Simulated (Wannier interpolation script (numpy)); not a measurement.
# Spin Hall conductivity of Hg by two programs

Hg (space group P6₃/mmc, No. 194); a = 3.462 Å and c = 5.488 Å. The same cell went through two programs with PBE and spin–orbit coupling: the unnamed code with soft PAW potentials and a cutoff of 420 eV, Quantum ESPRESSO with norm-conserving potentials and 762 eV. Both sets of Wannier functions (5 × 5 × 3 k-points) were summed by one script, so the plot compares the states and their Wannier functions, not the sum. The component σ^z_xy gives the flow along x of spin along z when the field points along y; the unit is (ħ/e) S/cm, and numbers given in ħ/2e are twice as large. Here x lies along a and z along c.

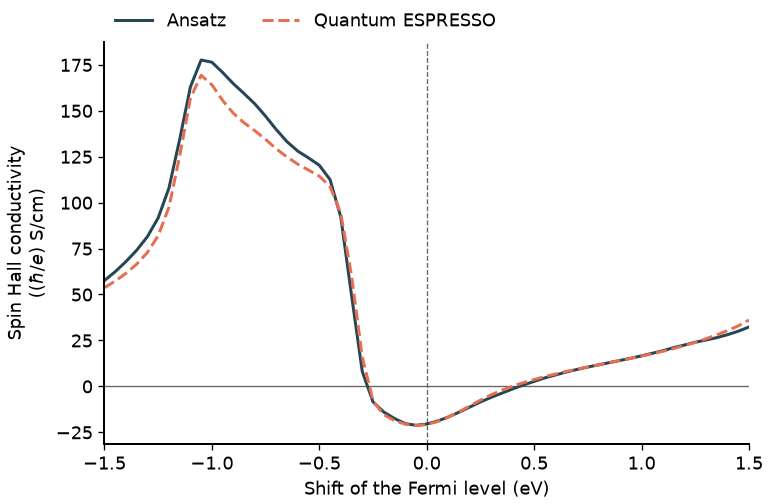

At the Fermi level the spin Hall conductivity σ^z_xy is −20 with the unnamed code and −21 (ħ/e) S/cm with Quantum ESPRESSO. Over the range shown the curves lie at most 16 (ħ/e) S/cm apart, at −0.90 eV, or 9 % of the largest value. What impurities add to the effect isn't part of this sum. The structure is taken as given: this run doesn't tell whether it is the form that the compound takes at room conditions.

The underlying crystal structure is not the ambient form of Hg, or its cell was measured under non-ambient conditions.

Unless a measurement is named, the values are calculated.

Wall times in the study that this comes from, which may hold more runs than are used here (PBE, spin-orbit, Hg, 2 atoms), on shared hosts:

| program | run | k-mesh | cutoff | hardware | wall time |
| --- | --- | --- | --- | --- | --- |
| Wannier interpolation script | sums over meshes up to 100×100×60 | 5×5×3 | 420 eV | 4 threads of AMD EPYC 7B13 (Zen 3) | 75 s |
| Quantum ESPRESSO's pw.x | SCF | 7×7×4 | 761.9 eV | 4 MPI ranks of AMD EPYC 7B13 (Zen 3) | 22 s |
| Quantum ESPRESSO's pw.x | states at fixed density | 5×5×3 | 761.9 eV | 4 MPI ranks of AMD EPYC 7B13 (Zen 3) | 86 s |
| Wannier interpolation script | sums over meshes up to 100×100×60 | 5×5×3 | 761.9 eV | 4 threads of AMD EPYC 7B13 (Zen 3) | 66 s |

Each time is that of one step. Some steps read the files of earlier runs, which need not all be listed here.
